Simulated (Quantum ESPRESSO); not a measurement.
# Atomic motion in the optical modes of N₂

N₂ in the tetragonal space group P4₂/mnm, a = 3.707 Å and c = 4.962 Å. Drawn are three of the zone-centre modes. The arrows give direction and relative size of each atom's displacement. Modes computed with LDA in Quantum ESPRESSO (a plane-wave cutoff of 1143 eV and 8 × 8 × 4 k-points), at the computed lattice constants.

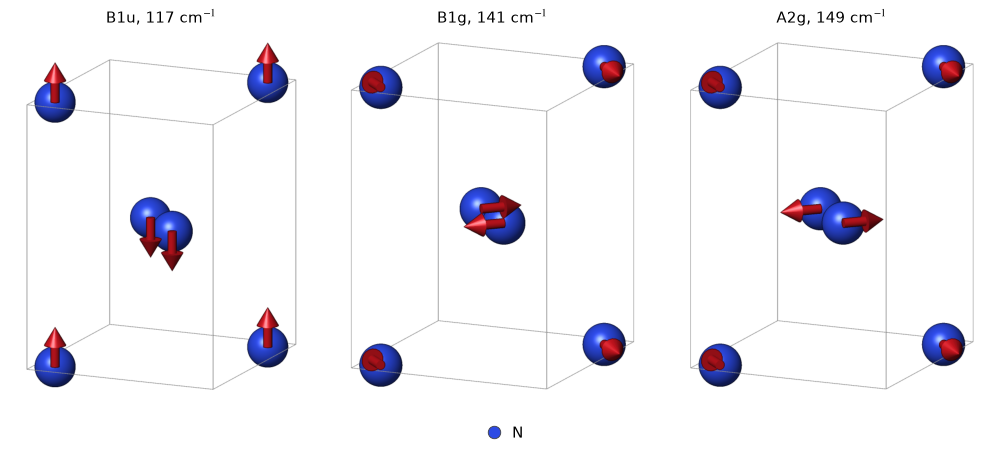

The B1u mode at 117 cm⁻¹. The B1g mode at 141 cm⁻¹. It is seen in Raman scattering. The A2g mode at 149 cm⁻¹.

The run says nothing on whether this crystal structure is the stable one.

Wall times in the study that this comes from, which may hold more runs than are used here (LDA, N, 4 atoms, k-mesh 8×8×4, cutoff 84 Ry), on shared hosts:

| program | run | hardware | wall time |
| --- | --- | --- | --- |
| Quantum ESPRESSO's pw.x | SCF | 4 MPI ranks of Arm Neoverse V1 | 17 s |
| Quantum ESPRESSO's ph.x | phonons by linear response | 4 MPI ranks of Arm Neoverse V1 | 21 min |
| Quantum ESPRESSO's dynmat.x | zone-centre modes, IR and Raman | 1 thread of Arm Neoverse V1 | 0.47 s |

Each time is that of one step. Some steps read the files of earlier runs, which need not all be listed here.

[This study's Quantum ESPRESSO runs used a patched development version (8.0dev).]
